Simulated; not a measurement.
# N_O in SrO: formation energy and charge states

N on an O site (N_O) in SrO (Fm3̄m), in a supercell of 54 atoms. The total energies were computed with HSE06. Formation energies are given with chemical potentials of the pure elements. For O that is the O-rich limit. Other conditions shift all charge states alike, by an amount that depends on the compounds of N too. Each straight piece belongs to one charge state, whose charge is the slope; dots mark the transition levels.

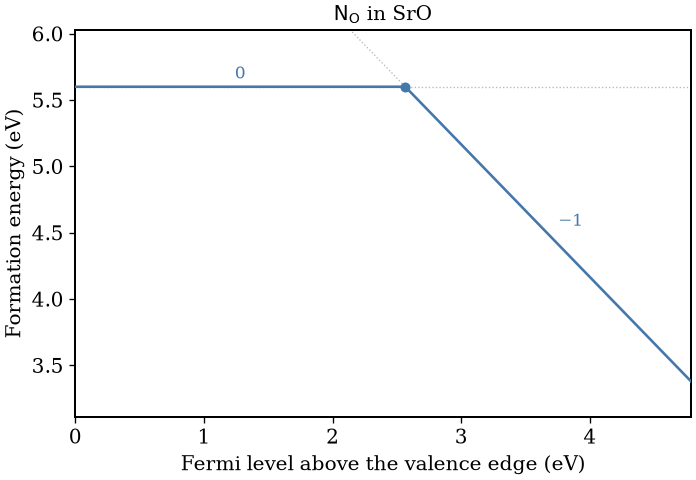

## Questions

1. Which charge state is the lowest with the Fermi level 2.9 eV above the valence edge, and what does the defect cost there?
2. Where is the level ε(0/−1)?

## Answers

1. −1, at 5.27 eV.
2. 2.56 eV above the valence edge, which is 2.22 eV below the conduction edge.

Charge states from 0 to −1 were run. The corrections for finite cell size reach 0.12 eV. The gap is 4.79 eV in HSE06. N is taken from the pure element. If one of its compounds is more stable under these conditions, the defect costs more, by the same amount in every charge state.

Measured cost of this study's runs, whether or not they are used above, all on 4 threads of Arm Neoverse V1, shared host:

| run | level | formula | atoms | charge | k-mesh | cutoff | wall time |
| --- | --- | --- | --- | --- | --- | --- | --- |
| relaxation of atoms | HSE06 | Sr27NO26 | 54 | -1 | 1×1×1 | 420 eV | 4 min |
| relaxation of atoms | HSE06, spin-polarised | Sr27NO26 | 54 | 0 | 1×1×1 | 420 eV | 7.2 min |
| SCF, from a saved state | HSE06 | Sr27NO26 | 54 | -1 | 1×1×1 | 420 eV | 4.8 min |
| SCF and fields at the nuclei, from a saved state | HSE06, spin-polarised | Sr27NO26 | 54 | 0 | 1×1×1 | 420 eV | 23 min |
| SCF and bands | HSE06 | SrO | 2 | 0 | 3×3×3 | 420 eV | 6.5 min |
| place-levels (post-processing) | HSE06 | Sr27NO26 | 54 | 0 | – | – | 0.14 s |

Each time is that of one step. Some steps read the files of earlier runs, which need not all be listed here.
